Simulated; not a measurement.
# O_i (4-fold void) in SiO2 (P4_2/mnm), charge −1

How does the lattice of SiO2 (P4_2/mnm) respond to O_i (4-fold void) at charge −1, and which states lie at the filling edge? The model is a cell of 96 host atoms with 1 O put in.

Program: an electronic-structure code. Level of theory: plane-wave PAW DFT, r2SCAN; relaxation and single points of a defect supercell at fixed charge in a uniform background. Results are calculated unless marked as measured.

### 1. Set-up

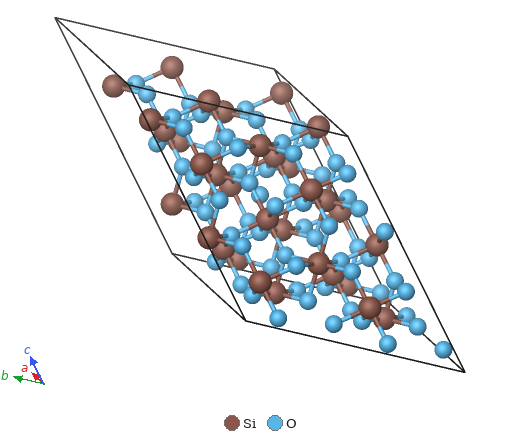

The starting structure, seen from a free direction (silicon brown, oxygen blue). Bonds to atoms that aren't drawn are left out.

The cell holds 97 atoms: 32 Si and 65 O. Its edges and angles: a = 9.926 Å, b = 9.926 Å, c = 11.836 Å, α = 53.4°, β = 53.4°, γ = 73.2°. It derives from SiO2 (space group P4_2/mnm). Nearest the centre at fractional (0.688, 0.438, 0.562): O97 at 0.00 Å, O68 at 1.66 Å, O89 at 1.66 Å, O83 at 1.66 Å, O70 at 1.66 Å, Si62 at 2.20 Å, Si85 at 2.20 Å, Si52 at 2.20 Å. The cell carries charge −1.

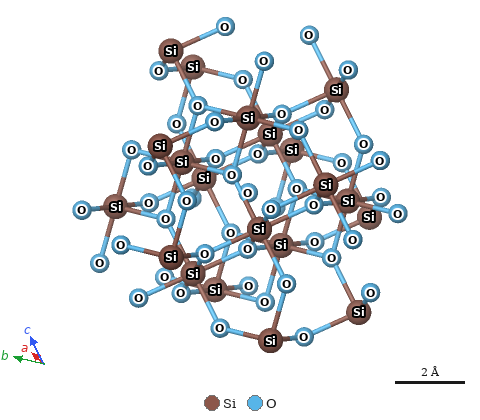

The atoms within 5 Å of the centre.

Known beforehand: the electronic dielectric constant, (3.41, 3.41, 3.58), and the static one, (11.60, 11.60, 9.01), computed on the host (DFPT, PBEsol, on the r2SCAN cell), and a cell off the functional's own equilibrium shifts the ionic part.

The cell's shortest repeat is 9.9 Å.

The run is spin-polarised, with the moment locked to 1 μB.

### 2. Geometry, r2SCAN

Random displacements of about 0.05 Å break the site symmetry at the start, so that the relaxation can reach a distorted minimum if there is one. Forces are taken at one point at (¼, ¼, ¼). The cell holds 1 electron more than the neutral one, with a uniform background that keeps it neutral on the whole. The electron count is odd, so at least one spin is unpaired; this run locks the moment at 1 μB.

The input, qm1_M1.relax/input.yaml:

```yaml
crystal:
  lattice:
    - [0.0, 8.36959071, 5.3368095]
    - [8.36959071, 0.0, 5.3368095]
    - [8.36959071, 8.36959071, 0.0]
  atoms:
    - { symbol: Si, position: [0.0, 0.0, 0.0] }
    - { symbol: Si, position: [0.25, 0.25, 0.25] }
[... 5 atom lines left out ...]
    - { symbol: O, position: [0.25, 0.25, 0.09694833] }
    - { symbol: O, position: [0.02805167, 0.22194833, 0.375] }
[... 4 atom lines left out ...]
    - { symbol: Si, position: [0.25, 0.25, 0.75] }
[... 1 atom line left out ...]
    - { symbol: Si, position: [0.375, 0.375, 0.875] }
[... 1 atom line left out ...]
    - { symbol: O, position: [0.25, 0.25, 0.90305167] }
[... 3 atom lines left out ...]
    - { symbol: O, position: [0.27805167, 0.47194833, 0.625] }
[... 1 atom line left out ...]
    - { symbol: O, position: [0.47194833, 0.27805167, 0.625] }
[... 2 atom lines left out ...]
    - { symbol: Si, position: [0.125, 0.625, 0.125] }
[... 1 atom line left out ...]
    - { symbol: O, position: [0.0, 0.5, 0.15305167] }
[... 1 atom line left out ...]
    - { symbol: O, position: [0.0, 0.5, 0.34694833] }
[... 1 atom line left out ...]
    - { symbol: O, position: [0.02805167, 0.72194833, 0.375] }
[... 1 atom line left out ...]
    - { symbol: O, position: [0.22194833, 0.52805167, 0.375] }
[... 1 atom line left out ...]
    - { symbol: Si, position: [0.0, 0.5, 0.5] }
[... 3 atom lines left out ...]
    - { symbol: O, position: [0.0, 0.5, 0.65305167] }
[... 5 atom lines left out ...]
    - { symbol: O, position: [0.22194833, 0.52805167, 0.875] }
    - { symbol: O, position: [0.47194833, 0.77805167, 0.625] }
    - { symbol: Si, position: [0.5, 0.0, 0.0] }
[... 2 atom lines left out ...]
    - { symbol: Si, position: [0.875, 0.375, 0.375] }
[... 1 atom line left out ...]
    - { symbol: O, position: [0.75, 0.25, 0.40305167] }
[... 7 atom lines left out ...]
    - { symbol: Si, position: [0.75, 0.25, 0.75] }
    - { symbol: Si, position: [0.625, 0.125, 0.625] }
[... 1 atom line left out ...]
    - { symbol: O, position: [0.5, 0.0, 0.65305167] }
    - { symbol: O, position: [0.75, 0.25, 0.90305167] }
    - { symbol: O, position: [0.5, 0.0, 0.84694833] }
    - { symbol: O, position: [0.75, 0.25, 0.59694833] }
    - { symbol: O, position: [0.52805167, 0.22194833, 0.875] }
    - { symbol: O, position: [0.77805167, 0.47194833, 0.625] }
    - { symbol: O, position: [0.72194833, 0.02805167, 0.875] }
    - { symbol: O, position: [0.97194833, 0.27805167, 0.625] }
[... 1 atom line left out ...]
    - { symbol: Si, position: [0.75, 0.75, 0.25] }
[... 1 atom line left out ...]
    - { symbol: Si, position: [0.875, 0.875, 0.375] }
[... 1 atom line left out ...]
    - { symbol: O, position: [0.75, 0.75, 0.40305167] }
    - { symbol: O, position: [0.5, 0.5, 0.34694833] }
    - { symbol: O, position: [0.75, 0.75, 0.09694833] }
    - { symbol: O, position: [0.52805167, 0.72194833, 0.375] }
    - { symbol: O, position: [0.77805167, 0.97194833, 0.125] }
    - { symbol: O, position: [0.72194833, 0.52805167, 0.375] }
    - { symbol: O, position: [0.97194833, 0.77805167, 0.125] }
    - { symbol: Si, position: [0.5, 0.5, 0.5] }
[... 1 atom line left out ...]
    - { symbol: Si, position: [0.625, 0.625, 0.625] }
[... 1 atom line left out ...]
    - { symbol: O, position: [0.5, 0.5, 0.65305167] }
[... 1 atom line left out ...]
    - { symbol: O, position: [0.5, 0.5, 0.84694833] }
    - { symbol: O, position: [0.75, 0.75, 0.59694833] }
[... 1 atom line left out ...]
    - { symbol: O, position: [0.77805167, 0.97194833, 0.625] }
[... 2 atom lines left out ...]
    - { symbol: O, position: [0.6875, 0.4375, 0.5625] }
  host:
    repeats: [2, 2, 2]
    atoms:
      - { symbol: Si, position: [0.0, 0.0, 0.0] }
      - { symbol: Si, position: [0.5, 0.5, 0.5] }
      # ... 10 more atoms of the perfect host
total_charge: -1
basis:
  ecutwfc: 500
  xc_grid: 2
hamiltonian:
  xc: r2scan
  pseudopotentials: { kind: paw, paw: { folder: soft_1 } }
kpoints:
  mp_grid: { grid: [1, 1, 1], shift: [0.25, 0.25, 0.25] }
magnetization:
  spin_polarized: true
  initial_magnetization: 1
  spin_locking: { lock_magnetization: hard }
scf:
  occupations: { method: fixed }
  max_iter: 80
output:
  forces: true
  charged_corrections:
    epsilon: [3.41, 3.41, 3.58]
    static_epsilon: [11.6, 11.6, 9.01]
    defect_position: [0.6875, 0.4375, 0.5625]
relax:
  f_tol: 0.02
  max_steps: 80
  random_displacement: { amplitude: 0.05, seed: 9890 }
checkpoint:
  write: "../qm1_M1.relax.run"
  compress: false
  write_wavefunctions: true
  write_every: 100000
```

On the command line:

```sh
$ dft run input.yaml --threads 4 --pin off --max-ram 15073MiB --backend cpu --events-out ev --progress --plain --runs-dir out
```

Numbers of over 12 decimals in the logs are rounded to 6 here.

Log:

```text
[... repeated set-up lines and file paths are left out, and long positions are rounded to six places ...]
Warning: This run holds its total moment fixed (magnetization.spin_locking.lock_magnetization: hard) and mixes its density by anderson or broyden (scf.mixing.algorithm, typed or taken by auto). [...]
Engine: dft, aarch64-unknown-linux-gnu
Pseudopotentials: kind: paw
Pseudopotential: Si, paw, valence charge 4, recommended cutoff 500 eV (meta_gga), soft_1/Si.paw
Pseudopotential: O, paw, valence charge 6, recommended cutoff 500 eV (meta_gga), soft_1/O.paw
Functional definition: r2SCAN
  parameter k0 = 0.174
  parameter k1 = 0.065
  parameter a1 = 4.9479
  exchange = r2scan_x(k0 = k0, k1 = k1, a1 = a1)
  correlation = r2scan_c
Crystal: 97 atoms, lattice volume = 747.688 Å³
Basis set: ecut = 500 eV, 18959 PW (Γ), exchange–correlation on 150×150×180 points (8 copies of the dense FFT grid, shifted against one another)
Bands: 357, of which v1, the nominal top of the filled ones, is band 260 counted from 1 (259 counted from 0)
Symmetry: 1 space group operations
k-points: 1
Non-local potential: Si, projectors of the file, l = 0: 2, l = 1: 2, l = 2: 1
Non-local potential: O, projectors of the file, l = 0: 2, l = 1: 2, l = 2: 1
PAW form: soft (Blöchl's): semilocal exchange-correlation on the pseudo side does not see the compensation charge
PAW frozen core: Si, regenerated for the run's functional (the file was generated under x = pbe(κ = 0.804, μ = 0.219515), c = pbe(β = 0.066725))
PAW frozen core: O, regenerated for the run's functional (the file was generated under x = pbe(κ = 0.804, μ = 0.219515), c = pbe(β = 0.066725))
PAW one-centre angular grid: Si, 302 points (default); XC on 160 Gauss nodes
PAW one-centre angular grid: O, 302 points (default); XC on 160 Gauss nodes
Initial density: superposition of atomic densities (chi_scale 0.1, normalization cell, long waves kept (reshape's long-wave potential 0.19 eV rms))
Starting moments: Σ|m| = 1 μB on 97 of 97 sites
Initial wavefunctions: pseudopotential atomic-orbital guess
Functional: x = r2scan, c = r2scan; τ floored in thin density (d = 2e-4 eV/Å³)
SCF iter   1: F=—  HF=-57497.880268 eV  |F-HF|=—  |Δ(HF+E_count)|=         —  Δρ=7.52e-2 (↑7.52e-2 ↓7.40e-2)  dr2=1.35e2  dr2_τ=4.69e0  dr2_m=7.92e-1  M=1.000 μB ∫|m|=1.036 μB  β_m=1.20  ethr=3.10e-3  ⟨swp⟩=5.0  Hψ=2336  notcnv=0  defer=182
preconditioner: auto → Resta (q_TF=auto, 2.567 Å⁻¹)  ε∞=3.2  [insulator: Δε(μ)=0.896 eV  Ē_g=20.919 eV  n_scr=200 (ndim 8)  ℏωp=30.9 eV  f_vac=0.000  ε∞_Penn≈3.2]
spin=Collinear: Resta preconditioning applied to the charge; magnetization (m = ρ↑ − ρ↓) channel mixes plain (no charge-response kernel on spin).
SCF iter   2: F=—  HF=-57481.156305 eV  |F-HF|=—  |Δ(HF+E_count)|=    1.67e1  Δρ=4.07e-2 (↑4.03e-2 ↓4.07e-2)  dr2=4.03e1  dr2_τ=4.32e-1  dr2_m=9.69e-3  M=1.000 μB ∫|m|=1.222 μB  β_m=1.20  ethr=3.10e-3  ⟨swp⟩=4.5  Hψ=1267  notcnv=0  defer=189  κ⁻¹=1.0e0(r=1)
SCF iter   3: F=—  HF=-57480.321144 eV  |F-HF|=—  |Δ(HF+E_count)|=   8.35e-1  Δρ=1.91e-2 (↑1.90e-2 ↓1.91e-2)  dr2=4.61e0  dr2_τ=9.97e-2  dr2_m=9.03e-3  M=1.000 μB ∫|m|=1.206 μB  β_m=1.20  ethr=3.10e-3  ⟨swp⟩=3.5  Hψ=1237  notcnv=0  defer=186  κ⁻¹=6.4e-2(r=2)
SCF iter   4: F=—  HF=-57481.210315 eV  |F-HF|=—  |Δ(HF+E_count)|=   8.89e-1  Δρ=1.23e-2 (↑1.23e-2 ↓1.23e-2)  dr2=1.55e0  dr2_τ=4.61e-2  dr2_m=9.49e-4  M=1.000 μB ∫|m|=1.167 μB  β_m=1.20  ethr=8.88e-4  ⟨swp⟩=2.0  Hψ=739  notcnv=0  defer=186  κ⁻¹=7.9e-3(r=3)
SCF iter   5: F=—  HF=-57481.610215 eV  |F-HF|=—  |Δ(HF+E_count)|=   4.00e-1  Δρ=2.51e-3 (↑2.51e-3 ↓2.34e-3)  dr2=6.89e-2  dr2_τ=2.47e-3  dr2_m=1.09e-3  M=1.000 μB ∫|m|=1.167 μB  β_m=1.20  ethr=2.98e-4  ⟨swp⟩=4.0  Hψ=1070  notcnv=0  defer=191  κ⁻¹=8.1e-4(r=4)
SCF iter   6: F=—  HF=-57481.628548 eV  |F-HF|=—  |Δ(HF+E_count)|=   1.83e-2  Δρ=7.27e-4 (↑6.93e-4 ↓7.27e-4)  dr2=6.05e-3  dr2_τ=3.24e-4  dr2_m=2.54e-4  M=1.000 μB ∫|m|=1.171 μB  β_m=1.20  ethr=1.33e-5  ⟨swp⟩=3.0  Hψ=1030  notcnv=0  defer=191  κ⁻¹=2.7e-4(r=5)
SCF iter   7: F=—  HF=-57481.630277 eV  |F-HF|=—  |Δ(HF+E_count)|=   1.73e-3  Δρ=4.74e-4 (↑4.71e-4 ↓4.74e-4)  dr2=2.67e-3  dr2_τ=1.24e-4  dr2_m=6.15e-6  M=1.000 μB ∫|m|=1.174 μB  β_m=1.20  ethr=1.17e-6  ⟨swp⟩=2.0  Hψ=1024  notcnv=0  defer=191  κ⁻¹=1.3e-5(r=6)
SCF iter   8: F=—  HF=-57481.630441 eV  |F-HF|=—  |Δ(HF+E_count)|=   1.65e-4  Δρ=1.54e-4 (↑1.54e-4 ↓1.49e-4)  dr2=3.55e-4  dr2_τ=1.35e-5  dr2_m=3.29e-6  M=1.000 μB ∫|m|=1.175 μB  β_m=1.20  ethr=5.14e-7  ⟨swp⟩=2.0  Hψ=931  notcnv=0  defer=191  κ⁻¹=3.6e-6(r=7)
SCF iter   9: F=—  HF=-57481.630598 eV  |F-HF|=—  |Δ(HF+E_count)|=   1.57e-4  Δρ=4.76e-5 (↑4.74e-5 ↓4.76e-5)  dr2=4.21e-5  dr2_τ=6.73e-7  dr2_m=1.59e-7  M=1.000 μB ∫|m|=1.175 μB  β_m=1.20  ethr=6.85e-8  ⟨swp⟩=2.0  Hψ=1053  notcnv=0  defer=191  κ⁻¹=4.2e-7(r=8)
SCF iter  10: F=-57481.630587 eV  HF=-57481.630593 eV  |F-HF|=5.92e-6  |Δ(HF+E_count)|=   5.06e-6  Δρ=2.36e-5 (↑2.36e-5 ↓2.35e-5)  dr2=8.93e-6  dr2_τ=1.97e-7  dr2_m=8.95e-8  M=1.000 μB ∫|m|=1.175 μB  ethr=1.93e-9  ⟨swp⟩=4.0  Hψ=1767  notcnv=0
SCF 1 converged in 10 iterations: F = -57481.630587 eV  dr2 = 8.93e-6
  greatest PAW one-centre occupation: 0.933 electrons in one spin orbital (limit 2), on the O atom at site 96 (counted from 0), in its partial waves of l = 0
relax step   1: F+E_penalty+E_count = -57481.63058745 eV  Δ(F+E_penalty+E_count) = +0.000e0 eV  max|allowed force component| = 1.057e1 eV/Å  Δτ_max = 0.0000 Å  (10 SCF iters, dr2 threshold 1.00e-5 eV, accepted)
[... the SCF cycles and remarks between the steps are left out from here to the last step ...]
relax step   2: F+E_penalty+E_count = -57490.30383919 eV  Δ(F+E_penalty+E_count) = -8.673e0 eV  max|allowed force component| = 5.419e0 eV/Å  Δτ_max = 0.1967 Å  (8 SCF iters, dr2 threshold 1.00e-4 eV, accepted)
relax step   3: F+E_penalty+E_count = -57493.77080277 eV  Δ(F+E_penalty+E_count) = -3.467e0 eV  max|allowed force component| = 2.629e0 eV/Å  Δτ_max = 0.2000 Å  (8 SCF iters, dr2 threshold 1.00e-4 eV, accepted)
relax step   4: F+E_penalty+E_count = -57494.85313568 eV  Δ(F+E_penalty+E_count) = -1.082e0 eV  max|allowed force component| = 1.068e0 eV/Å  Δτ_max = 0.2000 Å  (7 SCF iters, dr2 threshold 1.00e-4 eV, accepted)
relax step   5: F+E_penalty+E_count = -57495.24929913 eV  Δ(F+E_penalty+E_count) = -3.962e-1 eV  max|allowed force component| = 1.323e0 eV/Å  Δτ_max = 0.1941 Å  (7 SCF iters, dr2 threshold 1.00e-4 eV, accepted)
[...]
SCF iter   2: F=—  HF=-57495.897102 eV  |F-HF|=—  |Δ(HF+E_count)|=   1.36e-3  Δρ=1.51e-4 (↑1.51e-4 ↓1.39e-4)  dr2=3.25e-4  dr2_τ=3.27e-6  dr2_m=2.45e-6  M=1.000 μB ∫|m|=1.132 μB  β_m=1.20  ethr=1.33e-7  ⟨swp⟩=3.0  Hψ=1256  notcnv=0  defer=191  κ⁻¹=1.0e0(r=1)
SCF iter   3: F=—  HF=-57495.897061 eV  |F-HF|=—  |Δ(HF+E_count)|=   4.10e-5  Δρ=9.37e-5 (↑9.15e-5 ↓9.37e-5)  dr2=1.34e-4  dr2_τ=1.16e-6  dr2_m=3.07e-7  M=1.000 μB ∫|m|=1.132 μB  β_m=1.20  ethr=6.26e-8  ⟨swp⟩=2.0  Hψ=921  notcnv=0  defer=184  κ⁻¹=2.9e-2(r=2)
SCF iter   4: F=—  HF=-57495.897035 eV  |F-HF|=—  |Δ(HF+E_count)|=   2.53e-5  Δρ=2.58e-5 (↑2.58e-5 ↓2.49e-5)  dr2=8.62e-6  dr2_τ=1.88e-7  dr2_m=2.32e-7  M=1.000 μB ∫|m|=1.132 μB  β_m=1.20  ethr=2.57e-8  ⟨swp⟩=2.5  Hψ=985  notcnv=0  defer=184  κ⁻¹=3.6e-3(r=3)
SCF iter   5: F=—  HF=-57495.897732 eV  |F-HF|=—  |Δ(HF+E_count)|=   6.96e-4  Δρ=1.62e-5 (↑1.62e-5 ↓1.61e-5)  dr2=3.41e-6  dr2_τ=7.23e-8  dr2_m=7.90e-9  M=1.000 μB ∫|m|=1.132 μB  β_m=1.20  ethr=1.66e-9  ⟨swp⟩=2.0  Hψ=921  notcnv=0  defer=184  κ⁻¹=6.2e-4(r=4)
SCF iter   6: F=—  HF=-57495.897733 eV  |F-HF|=—  |Δ(HF+E_count)|=   1.04e-6  Δρ=5.96e-6 (↑5.14e-6 ↓5.96e-6)  dr2=3.82e-7  dr2_τ=1.20e-8  dr2_m=1.33e-8  M=1.000 μB ∫|m|=1.132 μB  β_m=1.20  ethr=6.58e-10  ⟨swp⟩=2.5  Hψ=986  notcnv=0  defer=184  κ⁻¹=1.0e-4(r=5)
SCF iter   7: F=-57495.897733 eV  HF=-57495.897733 eV  |F-HF|=9.58e-9  |Δ(HF+E_count)|=   9.13e-8  Δρ=2.63e-6 (↑2.63e-6 ↓2.63e-6)  dr2=9.65e-8  dr2_τ=2.41e-9  dr2_m=5.85e-10  M=1.000 μB ∫|m|=1.132 μB  ethr=1.93e-11  ⟨swp⟩=4.0  Hψ=2151  notcnv=0
SCF 11 converged in 7 iterations: F = -57495.897733 eV  dr2 = 9.65e-8
relax step  11: F+E_penalty+E_count = -57495.89773305 eV  Δ(F+E_penalty+E_count) = -5.189e-4 eV  max|allowed force component| = 1.870e-2 eV/Å  Δτ_max = 0.0070 Å  (7 SCF iters, accepted)
NSCF: frozen V_eff on 1 k-points
the band table was solved once a step of the walk had ended and its energy, with any forces and stress, was formed, with the checks that follow a solve (3566 applications of the Hamiltonian). They found nothing against the state; [...]
iter 1 solved again at ethr=1.86e-11 eV; its pass at ethr=3.10e-3 eV (dr2=9.64e-8 eV) is discarded
SCF iter   1: F=—  HF=-57495.897733 eV  |F-HF|=—  |Δ(HF+E_count)|=         —  Δρ=2.63e-6 (↑2.63e-6 ↓2.63e-6)  dr2=9.65e-8  dr2_τ=2.41e-9  dr2_m=5.86e-10  M=1.000 μB ∫|m|=1.132 μB  β_m=1.20  ethr=1.86e-11  ⟨swp⟩=1.0  Hψ=1984  notcnv=0
SCF iter   2: F=-57495.897733 eV  HF=-57495.897733 eV  |F-HF|=1.44e-8  |Δ(HF+E_count)|=   1.08e-8  Δρ=1.83e-6 (↑1.80e-6 ↓1.83e-6)  dr2=4.65e-8  dr2_τ=1.15e-9  dr2_m=1.71e-10  M=1.000 μB ∫|m|=1.132 μB  ethr=1.86e-11  ⟨swp⟩=3.5  Hψ=1633  notcnv=0
SCF 12 converged in 2 iterations: F = -57495.897733 eV  dr2 = 4.65e-8
NSCF: frozen V_eff on 1 k-points
the band table was solved once a step of the walk had ended and its energy, with any forces and stress, was formed, with the checks that follow a solve (2293 applications of the Hamiltonian). They found nothing against the state; [...]
SCF converged after 2 iterations
Stability not checked: this state was not tested for a lower state beside it, because the mixer in use, unlike msr1, does not test its closes by its own steps (another_mixer; see scf.mixing.algorithm and scf.lower_state_search)
Magnetization: 1.0000 μB (260.0000 up, 259.0000 down)
Absolute magnetization: 1.1322 μB (∫|ρ↑−ρ↓|, with the PAW one-centre terms)
Spin contamination: 0.0052 ħ² per cell (⟨S²⟩ above its minimum at these occupations)
Per-site moments (μB) at R_I (Å): [(-2.137806089454373e-6, 0.721446), (2.0031527080598697e-6, 0.723290), (-5.124522608813106e-6, 0.702197), [... 94 left out ...]
Free energy (F): -57495.897733 eV
Harris-Foulkes:  -57495.897733 eV  (|F-HF|=1.44e-8)
Internal energy: -57495.897733 eV  (E = F + TS)
E sigma→0 (E₀):  -57495.897733 eV
Fermi energy:    11.719948 (↑ 11.719948, ↓ 10.289551) eV
--- Per-component energies (eV) ---
  E_band       = 749.562344
  E_kinetic    = 12910.179697
  E_local      = -19565.457745  (includes V_loc(G=0)·N_el)
  E_nonlocal   = 3988.502376
  E_hartree    = 7233.637029
  E_xc         = -6439.921860
  E_vxc        = -8481.585161  (∫ρ·V_xc dr)
  E_paw        = -27368.983693  (= ΣΔE_a)
  E_vpaw       = -3073.716061  (= ΣTr[D̂ρ^β])
  E_aug_tail   = 0.020069  (compensation charges beyond the density's cutoff)
  E_vtau       = 504.346756  (kinetic-family band-sum trace: ∫τ·v_τ [+ j·A + Jᵃ·Aᵃ] dr)
  E_ewald      = -28249.351574
  E_core_change = -4.522032  (= ΣΔE_core)
  E_smearing   = -0.000000  (= −TS)
  E_closure    = 0.000000  (closes the sum)
  E_deformation_potential = -19.337170  (in the stress; not in F)
  Σ components = -57495.897733   (vs F -57495.897733, Δ=0.00e0)
--- Forces (eV/Å), atoms counted from 1 ---
  atom   1  Si     0.00017935     0.00085803    -0.00020704
  atom   2  Si     0.00054943     0.00199938     0.00205955
  [... 49 atoms left out ...]
  atom  52  Si     0.00187065     0.00249027    -0.00724855
  [... 9 atoms left out ...]
  atom  62  Si    -0.00417368     0.00010243    -0.00707394
  [... 5 atoms left out ...]
  atom  68  O      0.00192673     0.00023477     0.00063259
  atom  69  O      0.00036146     0.00364897     0.00075667
  atom  70  O      0.00260341     0.00743774     0.00389734
  [... 12 atoms left out ...]
  atom  83  O      0.00087201    -0.00317928    -0.00307769
  [... 1 atom left out ...]
  atom  85  Si     0.01864223     0.00733248    -0.00913765
  [... 1 atom left out ...]
  atom  87  Si     0.00325546    -0.00446710    -0.00412555
  [... 1 atom left out ...]
  atom  89  O     -0.01051072     0.01391014     0.01212972
  [... 7 atoms left out ...]
  atom  97  O     -0.01090322     0.00561585     0.01462041
  max |Σ_I F_I| component: 3.71e-3 eV/Å
--- Charged-cell corrections in eV (Makov–Payne, q = -1.000 e, ε = [11.600, 11.600, 9.010]) ---
  F (periodic)     = -57495.897733  (uncorrected; the corrections below are reported, never added to it)
  E_corr1          = +0.214881  (monopole, q²α_M/2ε̄L, of the cell on which ε is isotropic)
  F Makov-Payne    = -57495.682852  (F + E_corr1; no measured alignment; for a localised charge, not one spread in a band: unchecked)
  no potential alignment in this run, which stands beside a crystal: run the host's input off dft write-host-input, and read the two finished runs by dft place-levels (neither reads a slab, a wire or a sheet, whose cell leaves a vacuum)
--- Band table (eV) ---
  k-point 0 ↑: bands = ["-13.3178", "-12.6183", "-12.4400", "-12.3680", [... 349 left out ...] "24.0836", "24.1329", "24.1671", "24.2193"]
  k-point 0 ↓: bands = ["-13.2895", "-12.5808", "-12.3664", "-12.3442", [... 349 left out ...] "24.0914", "24.1419", "24.1787", "24.2312"]
--- Relaxed structure (11 steps of the walk, 11 accepted, 0 SCFs on fresh bases) ---
  F+E_penalty+E_count = -57495.89773305 eV   max|allowed force component| = 1.870e-2 eV/Å
  atoms:
    - { symbol: Si, position: [0.002010, -0.000781, -0.001742] }
    - { symbol: Si, position: [0.251506, 0.248865, 0.250239] }
    [... 49 atoms left out ...]
    - { symbol: Si, position: [0.875579, 0.377451, 0.372967] }
    [... 9 atoms left out ...]
    - { symbol: Si, position: [0.753524, 0.252176, 0.748010] }
    [... 5 atoms left out ...]
    - { symbol: O, position: [0.756071, 0.249187, 0.594249] }
    - { symbol: O, position: [0.527923, 0.223732, 0.872602] }
    - { symbol: O, position: [0.796131, 0.470705, 0.632454] }
    [... 12 atoms left out ...]
    - { symbol: O, position: [0.733817, 0.531493, 0.348250] }
    [... 1 atom left out ...]
    - { symbol: Si, position: [0.501922, 0.499227, 0.511750] }
    [... 1 atom left out ...]
    - { symbol: Si, position: [0.639776, 0.623904, 0.618557] }
    [... 1 atom left out ...]
    - { symbol: O, position: [0.390225, 0.505595, 0.694000] }
    [... 7 atoms left out ...]
    - { symbol: O, position: [0.612861, 0.493014, 0.588802] }
```

The job ended after 7.6 min (4 threads of Arm Neoverse V2, shared host; peak memory 4.2 GiB; 30 min of CPU time).

(Part 1 of 2 ends here.)

[Logs are printed without paths, hosts, clocks, repeated set-up lines and the standing remarks that a program may print on its own settings, such as how far it seeks lower states.]

[Hosts, paths, dates, database ids (printed as entryN), source tags and the programs' standing remarks are cut or masked in the printed files.]

[A defect's name tells the site on which it was built; relaxed atoms can leave that site.]

[For some hosts the program warned that the k-mesh of the response run may be too coarse for force constants and the static dielectric constant; such warnings are not shown here.]
